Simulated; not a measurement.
**Knight shifts in In**

Aim: the contact shift that conduction electrons give to the nuclei of In, and how far it is converged.

Program: an electronic-structure code. Level of theory: DFT, PBE, plane-wave PAW, default files (PAW set soft_2), collinear spin, scalar-relativistic. Results are calculated unless marked as measured.

## 1. The structure

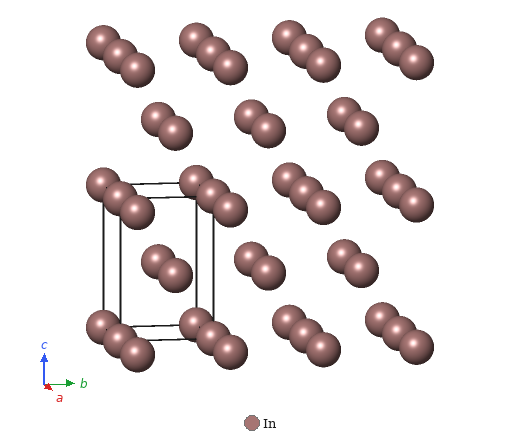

Start, viewed slightly off an axis; indium brown. 2×3×2 cells are drawn. This picture shows the conventional cell, with its axes. Some periodic images of atoms are drawn too.

The cell is an entry of the Crystallography Open Database; it need not be the form that is stable at ambient conditions.

## 2. The crystal in a Zeeman field

A field acting on the spins alone polarises the electrons at the Fermi level, and through exchange the cores. The spin density that this leaves at a nucleus gives the contact field (2μ₀/3) μB ρ_s, and its ratio to B is the isotropic contact shift K; the spin-dipolar anisotropy is not included. The field, 400 T, is far above laboratory fields so that the moment stands clear of numerical noise; it splits the spins by 46 meV, against a smearing of 50 meV. The net moment comes from states near the Fermi level, so the mesh must be dense.

The input, input.yaml:

```yaml
crystal:
  lattice:
    - [-1.62547, 1.62547, 2.4737]
    - [1.62547, -1.62547, 2.4737]
    - [1.62547, 1.62547, -2.4737]
  atoms:
    - { symbol: In, position: [0.0, 0.0, 0.0] }
kpoints:
  mp_grid: { grid: [28, 28, 28] }
scf:
  lower_state_search: "off"
  occupations: { method: fermi_dirac, width: 0.05 }
  convergence: { dr2_threshold: 1.0e-10 }
hamiltonian:
  xc: pbe
output:
  efg: { contact_densities: true, quadrupole_moments_barn: { In: 0.772 } }
  forces: true
  dos: { de: 0.02 }
  write_density: true
  write_potential: true
  elf: true
  volumetric_format: npy
magnetization:
  spin_polarized: true
  magnetic_field: 400
```

Command:

```
> dft run input.yaml --threads 2 --pin off --max-ram 4096MiB --backend cpu --events-out ev --progress --plain --runs-dir out
```

Numbers of over 12 decimals in the logs are rounded to 6 here.

Output:

```text
[a pick of lines, long numbers rounded; other set-up, energy and force rows are left out]
Functional definition: PBE
Basis set: ecut = 420 eV, 533 PW (Γ), exchange–correlation on 48×48×48 points (8 copies of the dense FFT grid, shifted against one another)
Symmetry: 16 space group operations
k-points: 1639 of 21952
SCF iter   1: F=—  HF=-5597.342555 eV  |F-HF|=—  |Δ(HF+E_count)|=         —  Δρ=1.57e-2 (↑1.52e-2 ↓1.57e-2)  dr2=6.80e-2  dr2_m=4.56e-2  M=0.710 μB ∫|m|=0.710 μB  ethr=5.53e-4  ⟨swp⟩=1.0  Hψ=267289  notcnv=0
SCF iter   2: F=—  HF=-5597.771369 eV  |F-HF|=—  |Δ(HF+E_count)|=         —  Δρ=1.39e-2 (↑1.39e-2 ↓1.21e-2)  dr2=7.11e-2  dr2_m=2.86e-2  M=0.157 μB ∫|m|=0.170 μB  β_m=0.30  ethr=5.23e-4  ⟨swp⟩=2.9  Hψ=57801  notcnv=0
preconditioner: auto → none  [metal: Δε(μ)=0.003 eV  Ē_g=19.388 eV  σ=0.050 eV  W_gap=0.02  n_scr=8 (ndim 8)  ℏωp=26.2 eV  f_vac=0.000  D(μ)=0.46/eV (n_scr^D=0)  sad-step TF]
SCF iter   3: F=—  HF=-5597.796681 eV  |F-HF|=—  |Δ(HF+E_count)|=   2.53e-2  Δρ=1.04e-2 (↑1.04e-2 ↓9.38e-3)  dr2=3.97e-2  dr2_m=1.61e-2  M=0.122 μB ∫|m|=0.133 μB  β_m=0.30  ethr=5.23e-4  ⟨swp⟩=1.9  Hψ=54256  notcnv=0  defer=675
SCF iter   4: F=—  HF=-5597.810795 eV  |F-HF|=—  |Δ(HF+E_count)|=   1.41e-2  Δρ=6.73e-3 (↑6.73e-3 ↓6.56e-3)  dr2=2.88e-3  dr2_m=9.21e-3  M=0.096 μB ∫|m|=0.103 μB  β_m=0.30  ethr=3.05e-4  ⟨swp⟩=2.4  Hψ=71570  notcnv=0  defer=987
SCF iter   5: F=—  HF=-5597.839386 eV  |F-HF|=—  |Δ(HF+E_count)|=         —  Δρ=4.13e-4 (↑3.68e-4 ↓4.13e-4)  dr2=1.04e-4  dr2_m=1.10e-5  M=0.011 μB ∫|m|=0.011 μB  β_m=1.00  ethr=2.22e-5  ⟨swp⟩=7.9  Hψ=229436  notcnv=0  defer=946
SCF iter   6: F=—  HF=-5597.839379 eV  |F-HF|=—  |Δ(HF+E_count)|=   7.14e-6  Δρ=2.28e-4 (↑2.28e-4 ↓2.14e-4)  dr2=4.14e-5  dr2_m=6.03e-7  M=0.013 μB ∫|m|=0.013 μB  β_m=1.00  ethr=7.97e-7  ⟨swp⟩=1.0  Hψ=62283  notcnv=0  defer=945
SCF iter   7: F=—  HF=-5597.839354 eV  |F-HF|=—  |Δ(HF+E_count)|=   2.45e-5  Δρ=6.56e-5 (↑6.13e-5 ↓6.56e-5)  dr2=2.09e-6  dr2_m=3.33e-8  M=0.014 μB ∫|m|=0.014 μB  β_m=0.30  ethr=3.19e-7  ⟨swp⟩=2.2  Hψ=56575  notcnv=0  defer=945
SCF iter   8: F=—  HF=-5597.839354 eV  |F-HF|=—  |Δ(HF+E_count)|=   4.45e-7  Δρ=4.40e-5 (↑4.23e-5 ↓4.40e-5)  dr2=1.01e-6  dr2_m=1.94e-8  M=0.014 μB ∫|m|=0.014 μB  β_m=0.58  ethr=1.61e-8  ⟨swp⟩=2.0  Hψ=52416  notcnv=0  defer=945
SCF iter   9: F=—  HF=-5597.839354 eV  |F-HF|=—  |Δ(HF+E_count)|=   3.31e-8  Δρ=8.65e-6 (↑8.46e-6 ↓8.65e-6)  dr2=3.57e-8  dr2_m=1.42e-9  M=0.014 μB ∫|m|=0.014 μB  β_m=0.58  ethr=7.77e-9  ⟨swp⟩=3.0  Hψ=56410  notcnv=0  defer=945
SCF iter  10: F=—  HF=-5597.839354 eV  |F-HF|=—  |Δ(HF+E_count)|=   2.94e-8  Δρ=1.66e-6 (↑1.66e-6 ↓1.57e-6)  dr2=8.96e-10  dr2_m=2.14e-10  M=0.014 μB ∫|m|=0.014 μB  β_m=0.79  ethr=2.75e-10  ⟨swp⟩=2.9  Hψ=57001  notcnv=0  defer=945
SCF iter  11: F=-5597.839354 eV  HF=-5597.839354 eV  |F-HF|=1.73e-11  |Δ(HF+E_count)|=   1.73e-9  Δρ=1.44e-7 (↑1.44e-7 ↓1.39e-7)  dr2=4.60e-13  dr2_m=4.61e-12  M=0.014 μB ∫|m|=0.014 μB  β_m=0.90  ethr=1.00e-12  ⟨swp⟩=5.6  Hψ=174994  notcnv=0
SCF iter  12: F=-5597.839354 eV  HF=-5597.839354 eV  |F-HF|=1.82e-12  |Δ(HF+E_count)|=  2.27e-11  Δρ=4.76e-8 (↑4.76e-8 ↓4.44e-8)  dr2=4.40e-14  dr2_m=4.92e-13  M=0.014 μB ∫|m|=0.014 μB  β_m=0.95  ethr=1.00e-12  ⟨swp⟩=4.0  Hψ=129373  notcnv=0
SCF iter  13: F=-5597.839354 eV  HF=-5597.839354 eV  |F-HF|=3.64e-12  |Δ(HF+E_count)|=  3.64e-12  Δρ=1.38e-9 (↑1.33e-9 ↓1.38e-9)  dr2=2.83e-17  dr2_m=4.17e-16  M=0.014 μB ∫|m|=0.014 μB  ethr=1.00e-12  ⟨swp⟩=3.9  Hψ=118152  notcnv=0
SCF converged after 13 iterations
Magnetization: 0.0139 μB (6.5070 up, 6.4930 down)
Absolute magnetization: 0.0139 μB (∫|ρ↑−ρ↓|, with the PAW one-centre terms)
Per-site moments (μB) at R_I (Å): [(0.00798119, 1.34101275)]
Free energy (F): -5597.839354 eV
Fermi energy:    10.278805 eV
--- Forces (eV/Å), atoms counted from 1 ---
--- PAW observables at the nuclei: V_zz in 10²¹ V/m², potentials from the cell's mean, atoms counted from 1 ---
  atom   1  In V_zz =    +2.008734   η = 0.0000   by run symmetry: allowed   C_q = +37.4968 MHz
            electrostatic potential = -7940.397266 V   contact ρ = 1133079.485198 e/Å³   contact ρ_s (e/Å³): all electrons +0.497985, valence +0.492591
--- Band table (eV; the first three rows and the last of 3278) ---
  k-point 0 ↑: bands = ["-4.4646", "-4.3585", "-4.3585", "-4.2773", "-4.1734", "0.6900", "20.7878", "20.7878", "20.9623", "21.8059", "24.1823"]
  k-point 1 ↑: bands = ["-4.4590", "-4.3615", "-4.3552", "-4.2757", "-4.1758", "0.7290", "20.4985", "20.6309", "20.6752", "21.5956", "24.5107"]
  k-point 2 ↑: bands = ["-4.4426", "-4.3704", "-4.3453", "-4.2716", "-4.1825", "0.8462", "19.8377", "20.0238", "20.2226", "21.1313", "25.2656"]
  k-point 1638 ↓: bands = ["-4.5908", "-4.4691", "-4.0222", "-3.9905", "-3.9905", "7.3725", "7.6250", "15.0330", "15.0330", "18.4844", "18.4968"]
```

Run time: 1.8 min. Hardware: 2 threads of Arm Neoverse N1, shared host; peak memory 1 GiB; 3.1 min of CPU time.

The moment is 0.0139 μB a cell, a spin susceptibility of 19.4 × 10⁻⁶ emu per mole of atoms. With 7.769 T for 1 e/Å³:

| site | nucleus | contact shift (ppm) | from valence states | rest (mostly cores) |
| --- | --- | --- | --- | --- |
| In | 115In | 9670 | 9570 | 105 |

The split depends on the files: semicore shells that they treat as valence count in the first part.

## 3. Is the response linear?

The shift is a ratio that holds only while the moment grows in step with the field, so the field is doubled.

Edit input.yaml of step 2 so:

```diff
@@ -18,9 +18,4 @@
   forces: true
-  dos: { de: 0.02 }
-  write_density: true
-  write_potential: true
-  elf: true
-  volumetric_format: npy
 magnetization:
   spin_polarized: true
-  magnetic_field: 400
+  magnetic_field: 800
```

Output:

```text
[a pick of lines, long numbers rounded; other set-up, energy and force rows are left out]
[...]
Basis set: ecut = 420 eV, 533 PW (Γ), exchange–correlation on 48×48×48 points (8 copies of the dense FFT grid, shifted against one another)
Symmetry: 16 space group operations
k-points: 1639 of 21952
[...]
SCF converged after 13 iterations
Magnetization: 0.0276 μB (6.5138 up, 6.4862 down)
Absolute magnetization: 0.0276 μB (∫|ρ↑−ρ↓|, with the PAW one-centre terms)
Per-site moments (μB) at R_I (Å): [(0.015808, 1.34101275)]
Free energy (F): -5597.839835 eV
Fermi energy:    10.278061 eV
--- Forces (eV/Å), atoms counted from 1 ---
[...]
atom   1  In V_zz =    +2.002130   η = 0.0000   by run symmetry: allowed   C_q = +37.3735 MHz
[...]
```

The job ended after 91 s (2 threads; peak memory 1 GiB).

The moment goes from 0.0139 to 0.0276 μB, a factor of 1.98, and the shift of In from 9670 to 9570 ppm. The response is linear on all sites, to 3 % of the larger of shift and valence part or 3 ppm; the largest move is -102 ppm, on In.

## 4. Other settings

Each row names what differs in the settings from the first run, the PAW files staying the same unless named (PBE, default files (PAW set soft_2), mesh 28×28×28, fermi dirac smearing of 0.05 eV, cutoff 420 eV, 400 T). Shifts in ppm; times on 2 threads of Arm Neoverse N1, shared host.

| run | time | χ_s (10⁻⁶ emu/mol) | In |
| --- | --- | --- | --- |
| first run | 1.8 min | 19.4 | 9670 |
| mesh 35×35×35 | 2.9 min | 17.4 | 8480 |
| fermi dirac 0.2 eV | 86 s | 18.7 | 8350 |
| fermi dirac 0.025 eV | 87 s | 21.0 | 10400 |
| volume × 0.960 | 95 s | 19.3 | 10300 |

## 5. Results

```yaml
115in_contact_shift: 9670 ppm
spin_susceptibility: 19.4 × 10⁻⁶ emu per mole of atoms
```

In words: The spin part of the Knight shift is 9670 ppm on In in the first run. Widening the smearing to 0.2 eV changes the shift of In by -14 %. The finer mesh 35×35×35 changes the shift of In by -12 %; at least one site moves by over 5 %, so the first run is not converged in the mesh. Narrowing the smearing to 0.025 eV on the same mesh changes the shift of In by +8 %; a narrower smearing also needs a finer mesh, so this mixes a real change with noise. Over the rows of this table on the first cell the shift spans 8350 to 10400 ppm on In. 2 further runs of this session (failed, refused or on trial settings) are not shown. The orbital shift is left out. Spin-orbit coupling is missing.

[Logs are printed without paths, hosts, clocks, repeated set-up lines and the standing remarks that a program may print on its own settings, such as how far it seeks lower states.]

[Hosts, paths, dates, database ids (printed as entryN), source tags and the programs' standing remarks are cut or masked in the printed files.]
